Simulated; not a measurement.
# GaF+ (doublet): correlated methods under varied settings

Aim: run GaF+ (doublet) at one geometry under a spread of methods and options, and see what each costs and gives.

Computed with an electronic-structure code, Gaussian basis. Level: the settings change from run to run.

26 further runs of the same task are left out: 11 for a known fault of the program, 6 that didn't finish, 9 set aside as unsound or not needed. Runs told in other sessions of the task aren't counted.

**1. What is computed**

The geometry is a PBE0/def2-TZVP stationary point (not a proven minimum) of the parent state, kept for this charge and spin. No spin-orbit coupling is included. The filled d shell of Ga may be among the frozen orbitals whatever the setting's name suggests.

2 atoms, charge 1, spin multiplicity 2.

Atoms are counted from 1 here; the program's logs count them from 0.

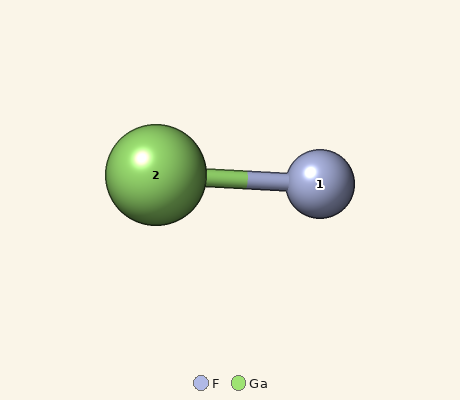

The structure; fluorine light blue, gallium green; atoms are numbered from 1 in the order of the file.

**2. NEVPT2(9,5)/6-31G***

Contents of in.yaml:

```yaml
crystal:
  periodic: [false, false, false]
  atoms:
    - {symbol: F, position_ang: [0.000000, 0.000000, 0.000000]}
    - {symbol: Ga, position_ang: [0.000000, 0.000000, 1.763700]}
basis:
  gaussian: {orbitals: "6-31G*"}
total_charge: 1
magnetization: {spin_polarized: false, initial_magnetization: 1}
hamiltonian: {pseudopotentials: {relativity: scalar}}
correlation: {method: sc_nevpt2, electrons: valence, active_space: {window: {electrons: 9, orbitals: 5}}}
```

Launch:

```console
> dft run in.yaml --threads 1 --pin off --events-out ev --progress --plain --max-ram 2393MiB
```

The program printed:

```text
Functional definition: HF
  name "HF"
  cite "Fock, Z. Phys. 61, 126 (1930) doi:10.1007/BF01340294"
  parent pbe
  exchange = exact_x
  correlation = 0
437 factors; integrals over basis functions are off by at most 1.0e-3 eV
mean field evaluation 1: about -55431.3274 eV, gradient 7.3e1 eV
mean field evaluation 2: about -55431.3417 eV, gradient 7.3e1 eV
mean field evaluation 4: about -55440.9433 eV, gradient 1.3e1 eV
mean field evaluation 8: about -55441.4076 eV, gradient 1.2e0 eV
mean field evaluation 16: about -55434.5431 eV, gradient 4.2e1 eV
mean field evaluation 32: about -55434.5431 eV, gradient 4.2e1 eV
mean field -55441.42104104 eV, -2037.4346437133 hartree, gradient 2.0e-6 eV, S^2 0.750000; 4 other end points of the search recorded, 0 dependent functions left out
reference -55441.42104104 eV, -2037.4346437133 hartree; 20, 19 occupied and 30, 31 virtual orbitals, 437 factors
state -55441.42104104 eV, -2037.4346437133 hartree
state -55441.42104104 eV, -2037.4346437133 hartree; corrected -55451.10842868 eV, -2037.7906486427 hartree
Total energy: -55451.10842868 eV, -2037.7906486427 hartree
Relativity: scalar
```

It took 1.8 s on 1 thread of Arm Neoverse V1, shared host.

From the report: 3 determinants; active occupations 2.00, 2.00, 2.00, 2.00, 1.00.

**3. BCCD(T) on UHF/def2-SVPD**

Contents of in.yaml:

```yaml
crystal:
  periodic: [false, false, false]
  atoms:
    - {symbol: F, position_ang: [0.000000, 0.000000, 0.000000]}
    - {symbol: Ga, position_ang: [0.000000, 0.000000, 1.763700]}
basis:
  gaussian: {orbitals: def2-SVPD}
total_charge: 1
magnetization: {spin_polarized: true, initial_magnetization: 1}
correlation: {method: bccd_t, electrons: outside_noble_gas}
```

Same command.

The program printed:

```text
Functional definition: HF
  name "HF"
  cite "Fock, Z. Phys. 61, 126 (1930) doi:10.1007/BF01340294"
  parent pbe
  exchange = exact_x
  correlation = 0
582 factors; integrals over basis functions are off by at most 8.5e-4 eV
mean field evaluation 1: about -55013.1306 eV, gradient 5.3e1 eV
mean field evaluation 2: about -55013.1868 eV, gradient 5.3e1 eV
mean field evaluation 4: about -55023.3111 eV, gradient 4.2e0 eV
mean field evaluation 8: about -55023.5376 eV, gradient 1.4e-1 eV
mean field evaluation 16: about -55023.5380 eV, gradient 2.4e-6 eV
mean field evaluation 32: about -55020.8839 eV, gradient 1.6e-6 eV
mean field evaluation 64: about -55013.7774 eV, gradient 2.1e1 eV
mean field evaluation 96: about -55020.8839 eV, gradient 1.9e-3 eV
mean field evaluation 128: about -55020.8839 eV, gradient 2.4e-2 eV
mean field evaluation 160: about -55017.5862 eV, gradient 9.0e-3 eV
mean field evaluation 192: about -55020.6899 eV, gradient 6.5e0 eV
mean field evaluation 224: about -55015.8438 eV, gradient 2.1e-2 eV
mean field evaluation 256: about -55015.7536 eV, gradient 6.0e-4 eV
mean field evaluation 288: about -55015.0765 eV, gradient 3.5e0 eV
mean field evaluation 320: about -55014.3798 eV, gradient 1.3e-3 eV
mean field evaluation 352: about -55014.2023 eV, gradient 1.2e1 eV
mean field evaluation 384: about -55013.4236 eV, gradient 9.1e-1 eV
mean field evaluation 416: about -55013.9576 eV, gradient 6.0e0 eV
mean field evaluation 448: about -55023.5228 eV, gradient 4.9e-1 eV
mean field evaluation 480: about -55020.8556 eV, gradient 2.7e-1 eV
mean field -55023.53803322 eV, -2022.0777264272 hartree, gradient 2.4e-6 eV, S^2 0.759035; 4 other end points of the search recorded, 0 dependent functions left out
determinant -55023.53803322 eV, -2022.0777264272 hartree, with singles and doubles -55029.77877340 eV, -2022.3070693986 hartree
determinant -55020.88393966 eV, -2021.9801902880 hartree, with singles and doubles -55026.30776029 eV, -2022.1795120197 hartree
15 core orbitals not correlated, not the lowest: weight in the atoms' cores, before any rotation towards them, 0.908 or more for the frozen orbitals, at most 0.090 for the correlated occupied ones
reference -55023.53803322 eV, -2022.0777264272 hartree; 5, 4 occupied and 41, 42 virtual orbitals, 582 factors
second order -6.23447779 eV of doubles, -0.00000000 eV of singles
cycle   1  -6.19455833 eV  change   -8.9e-2 eV  update   2.8e-2
cycle   2  -6.21827437 eV  change   -2.4e-2 eV  update   7.3e-3
cycle   3  -6.21458192 eV  change    3.7e-3 eV  update   3.8e-3
cycle   4  -6.21570736 eV  change   -1.1e-3 eV  update   1.3e-3
cycle   5  -6.21475707 eV  change    9.5e-4 eV  update   6.1e-4
cycle   6  -6.21522213 eV  change   -4.7e-4 eV  update   2.8e-4
cycle   7  -6.21517008 eV  change    5.2e-5 eV  update   1.6e-4
cycle   8  -6.21520270 eV  change   -3.3e-5 eV  update   6.0e-5
cycle   9  -6.21521192 eV  change   -9.2e-6 eV  update   2.9e-5
cycle  10  -6.21520981 eV  change    2.1e-6 eV  update   1.1e-5
perturbative correction -0.22451716 eV, -0.0082508535 hartree
Total energy: -55029.97776019 eV, -2022.3143820284 hartree
```

Run time: 8 s. Hardware: 1 thread of Arm Neoverse V1, shared host.

From the report: ⟨S²⟩ of the determinant 0.759 (pure doublet: 0.75); correlation -6.4397 eV; largest double amplitude 0.03.

**4. MP2 on UHF/def2-SVPD**

Contents of in.yaml:

```yaml
crystal:
  periodic: [false, false, false]
  atoms:
    - {symbol: F, position_ang: [0.000000, 0.000000, 0.000000]}
    - {symbol: Ga, position_ang: [0.000000, 0.000000, 1.763700]}
basis:
  gaussian: {orbitals: def2-SVPD, point_charges: [{charge: 0.50, position_ang: [3.288, -0.478, 0.290]}]}
total_charge: 1
magnetization: {spin_polarized: true, initial_magnetization: 1}
correlation: {method: mp2, electrons: valence}
```

The command is unchanged.

The program printed:

```text
Functional definition: HF
  name "HF"
  cite "Fock, Z. Phys. 61, 126 (1930) doi:10.1007/BF01340294"
  parent pbe
  exchange = exact_x
  correlation = 0
582 factors; integrals over basis functions are off by at most 8.5e-4 eV
mean field evaluation 1: about -55011.2318 eV, gradient 5.3e1 eV
mean field evaluation 2: about -55011.2886 eV, gradient 5.3e1 eV
mean field evaluation 4: about -55021.4156 eV, gradient 4.2e0 eV
mean field evaluation 8: about -55021.6382 eV, gradient 1.4e-1 eV
mean field evaluation 16: about -55021.6386 eV, gradient 2.2e-6 eV
mean field evaluation 32: about -55012.2922 eV, gradient 2.6e1 eV
mean field evaluation 64: about -55021.6382 eV, gradient 1.4e-1 eV
mean field -55021.63859331 eV, -2022.0079232981 hartree, gradient 2.2e-6 eV, S^2 0.758829; 2 other end points of the search recorded, 0 dependent functions left out
10 core orbitals not correlated: weight in the atoms' cores, before any rotation towards them, 1.000 or more for the frozen orbitals, at most 0.000 for the correlated occupied ones
reference -55021.63859331 eV, -2022.0079232981 hartree; 10, 9 occupied and 41, 42 virtual orbitals, 582 factors
second order -10.02431143 eV of doubles, -0.00000000 eV of singles
Total energy: -55031.66290475 eV, -2022.3763099486 hartree
```

It took 1.6 s on 1 thread of Arm Neoverse V1, shared host.

From the report: ⟨S²⟩ of the determinant 0.759 (pure doublet: 0.75).

**5. HF (UHF)/def2-mTZVP**

Contents of in.yaml:

```yaml
crystal:
  periodic: [false, false, false]
  atoms:
    - {symbol: F, position_ang: [0.000000, 0.000000, 0.000000]}
    - {symbol: Ga, position_ang: [0.000000, 0.000000, 1.763700]}
basis:
  gaussian: {orbitals: def2-mTZVP}
total_charge: 1
magnetization: {spin_polarized: true, initial_magnetization: 1}
hamiltonian: {xc: hf}
scf: {lower_state_search: light}
output: {orbitals: {seedname: orbitals}}
```

The command is unchanged.

The program printed:

```text
Functional definition: HF
  name "HF"
  cite "Fock, Z. Phys. 61, 126 (1930) doi:10.1007/BF01340294"
  parent pbe
  exchange = exact_x
  correlation = 0
475 factors; integrals over basis functions are off by at most 1.2e-3 eV
mean field evaluation 1: about -55022.8866 eV, gradient 5.7e1 eV
mean field evaluation 2: about -55022.8891 eV, gradient 5.7e1 eV
mean field evaluation 4: about -55033.2134 eV, gradient 5.1e0 eV
mean field evaluation 8: about -55033.4314 eV, gradient 2.0e-1 eV
mean field evaluation 16: about -55030.9676 eV, gradient 4.9e-1 eV
mean field evaluation 32: about -55030.5884 eV, gradient 6.2e0 eV
mean field -55033.43234480 eV, -2022.4413356711 hartree, gradient 1.1e-5 eV, S^2 0.760778; 0 other end points of the search recorded, 0 dependent functions left out
reference -55033.43234480 eV, -2022.4413356711 hartree; 20, 19 occupied and 35, 36 virtual orbitals, 475 factors
Total energy: -55033.43234480 eV, -2022.4413356711 hartree
```

It took 0.99 s on 1 thread of Arm Neoverse V1, shared host.

From the report: ⟨S²⟩ of the determinant 0.761 (pure doublet: 0.75).

**6. MP2 on UHF/6-31G***

Contents of in.yaml:

```yaml
crystal:
  periodic: [false, false, false]
  atoms:
    - {symbol: F, position_ang: [0.000000, 0.000000, 0.000000]}
    - {symbol: Ga, position_ang: [0.000000, 0.000000, 1.763700]}
basis:
  gaussian: {orbitals: "6-31G*"}
total_charge: 1
magnetization: {spin_polarized: true, initial_magnetization: 1}
correlation: {method: mp2, electrons: all}
scf: {lower_state_search: light}
output: {forces: true}
```

Same command.

The program printed:

```text
Functional definition: HF
  name "HF"
  cite "Fock, Z. Phys. 61, 126 (1930) doi:10.1007/BF01340294"
  parent pbe
  exchange = exact_x
  correlation = 0
438 factors; integrals over basis functions are off by at most 1.0e-3 eV
mean field evaluation 1: about -55014.6157 eV, gradient 5.3e1 eV
mean field evaluation 2: about -55014.6331 eV, gradient 5.3e1 eV
mean field evaluation 4: about -55024.4794 eV, gradient 4.3e0 eV
mean field evaluation 8: about -55024.6692 eV, gradient 8.0e-1 eV
mean field evaluation 16: about -55024.6779 eV, gradient 1.8e-6 eV
mean field evaluation 32: about -55022.3005 eV, gradient 8.6e-4 eV
mean field evaluation 64: about -55016.3779 eV, gradient 2.3e1 eV
mean field evaluation 96: about -55024.6691 eV, gradient 8.2e-1 eV
mean field -55024.67791487 eV, -2022.1196163051 hartree, gradient 1.8e-6 eV, S^2 0.762366; 5 other end points of the search recorded, 0 dependent functions left out
reference -55024.67791487 eV, -2022.1196163051 hartree; 20, 19 occupied and 30, 31 virtual orbitals, 438 factors
second order -12.06829628 eV of doubles, -0.00000000 eV of singles
the calculation of the forces begins
Total energy: -55036.74621115 eV, -2022.5631180133 hartree
Atom 0 at     0.000000     0.000000     0.000000 Å, force     0.000000    -0.000000     1.669509 eV/Å
Atom 1 at     0.000000     0.000000     1.763700 Å, force    -0.000000     0.000000    -1.669509 eV/Å
Dipole moment:     0.000000    -0.000000     0.828584 e Å
```

Wall time 2.7 s (1 thread of Arm Neoverse V1, shared host).

From the report: ⟨S²⟩ of the determinant 0.762 (pure doublet: 0.75).

**7. CCSD/6-31G**

Contents of in.yaml:

```yaml
crystal:
  periodic: [false, false, false]
  atoms:
    - {symbol: F, position_ang: [0.000000, 0.000000, 0.000000]}
    - {symbol: Ga, position_ang: [0.000000, 0.000000, 1.763700]}
basis:
  gaussian: {orbitals: 6-31G}
total_charge: 1
magnetization: {spin_polarized: false, initial_magnetization: 1}
hamiltonian: {xc: {name: r2SCAN}}
correlation: {method: ccsd, electrons: valence}
accuracy: high
output: {forces: true}
```

The command is unchanged.

The program printed:

```text
Functional definition: r2SCAN
  name "r2SCAN"
  cite "Furness, Kaplan, Ning, Perdew & Sun, J. Phys. Chem. Lett. 11, 8208 (2020) doi:10.1021/acs.jpclett.0c02405"
  cite "Furness, Kaplan, Ning, Perdew & Sun, J. Phys. Chem. Lett. 11, 9248 (2020) doi:10.1021/acs.jpclett.0c03077"
  parent r2scan
  parameter k0 = 0.174
  parameter k1 = 0.065
  parameter a1 = 4.9479
  exchange = r2scan_x(k0 = k0, k1 = k1, a1 = a1)
  correlation = r2scan_c
572 factors; integrals over basis functions are off by at most 3.8e-9 eV
mean field evaluation 1: about -55055.4809 eV, gradient 1.0e2 eV
mean field evaluation 2: about -55055.4345 eV, gradient 1.0e2 eV
mean field evaluation 4: about -55064.0811 eV, gradient 6.7e1 eV
mean field evaluation 8: about -55074.5255 eV, gradient 1.8e0 eV
mean field evaluation 16: about -55074.4918 eV, gradient 9.4e-5 eV
mean field evaluation 32: about -55040.1688 eV, gradient 1.4e1 eV
mean field -55074.49178190 eV, -2023.9502421534 hartree, gradient 1.6e-8 eV, S^2 0.750000; 1 other end points of the search recorded, 0 dependent functions left out
mean field evaluation 64: about -55023.0630 eV, gradient 9.3e-3 eV
mean field evaluation 96: about -55014.0645 eV, gradient 1.9e1 eV
10 core orbitals not correlated: weight in the atoms' cores, before any rotation towards them, 1.000 or more for the frozen orbitals, at most 0.000 for the correlated occupied ones
reference -55022.37358318 eV, -2022.0349336775 hartree; 10, 9 occupied and 18, 19 virtual orbitals, 572 factors
second order -9.31217995 eV of doubles, -0.53336711 eV of singles
cycle   1  -8.19991047 eV  change     1.6e0 eV  update   1.5e-1
cycle   2  -8.68695804 eV  change   -4.9e-1 eV  update   8.7e-2
cycle   3  -8.76895899 eV  change   -8.2e-2 eV  update   1.1e-2
cycle   4  -8.76699836 eV  change    2.0e-3 eV  update   3.5e-3
cycle   5  -8.76596057 eV  change    1.0e-3 eV  update   1.2e-3
cycle   6  -8.76565972 eV  change    3.0e-4 eV  update   6.0e-4
cycle   7  -8.76540388 eV  change    2.6e-4 eV  update   2.0e-4
cycle   8  -8.76539217 eV  change    1.2e-5 eV  update   5.7e-5
cycle   9  -8.76541948 eV  change   -2.7e-5 eV  update   2.0e-5
cycle  10  -8.76541334 eV  change    6.1e-6 eV  update   1.1e-5
cycle  11  -8.76541214 eV  change    1.2e-6 eV  update   5.0e-6
cycle  12  -8.76541493 eV  change   -2.8e-6 eV  update   2.2e-6
cycle  13  -8.76541315 eV  change    1.8e-6 eV  update   1.0e-6
cycle  14  -8.76541372 eV  change   -5.7e-7 eV  update   3.9e-7
cycle  15  -8.76541370 eV  change    2.2e-8 eV  update   1.2e-7
cycle  16  -8.76541369 eV  change    1.1e-8 eV  update   4.2e-8
cycle  17  -8.76541291 eV  change    7.8e-7 eV  update   7.4e-8
cycle  18  -8.76541300 eV  change   -8.7e-8 eV  update   3.3e-8
cycle  19  -8.76541294 eV  change    5.4e-8 eV  update   1.2e-8
cycle  20  -8.76541294 eV  change    1.4e-9 eV  update   6.2e-9
cycle  21  -8.76541294 eV  change   -4.4e-9 eV  update   2.8e-9
cycle  22  -8.76541294 eV  change   4.6e-11 eV  update   1.3e-9
the calculation of the forces begins
Total energy: -55031.13899612 eV, -2022.3570566618 hartree
Atom 0 at     0.000000     0.000000     0.000000 Å, force    -0.000000     0.000000     0.461695 eV/Å
Atom 1 at     0.000000     0.000000     1.763700 Å, force    -0.000000     0.000000    -0.461695 eV/Å
Dipole moment:     0.000000     0.000000     0.900674 e Å
```

Wall time 21 s (1 thread of Arm Neoverse V1, shared host).

From the report: correlation -8.7654 eV; T1 0.017; largest double amplitude 0.04. The orbitals are Kohn-Sham ones, so correlation energy and T1 don't compare with those on Hartree-Fock orbitals.

**8. All runs side by side**

```csv
level,correlated,functions,energy (eV),time
"NEVPT2(9,5)/6-31G* (relativity set)",valence,50,-55451.1084,1.8 s
BCCD(T) on UHF/def2-SVPD,outside noble gas,61,-55029.9778,8 s
MP2 on UHF/def2-SVPD (beside a point charge),valence,61,-55031.6629,1.6 s
HF (UHF)/def2-mTZVP,,55,-55033.4323,0.99 s
MP2 on UHF/6-31G*,all,50,-55036.7462,2.7 s
CCSD/6-31G (on r2SCAN orbitals),valence,38,-55031.1390,21 s
```

**9. Summary of results**

| quantity | value |
| --- | --- |
| runs | 6 |
| quickest | HF (UHF)/def2-mTZVP, 0.99 s |
| slowest | CCSD/6-31G (on r2SCAN orbitals), 21 s |

Total energies in different bases, with other cores or another treatment of relativity can't be set against each other. «valence» and «outside noble gas» are the program's key words; the logs give how many orbitals each freezes, and for Ga to Kr the 3d shell needn't follow the word's plain sense. CCSD/6-31G (on r2SCAN orbitals) took 21 times as long as HF (UHF)/def2-mTZVP; the jobs differ in more than the method.
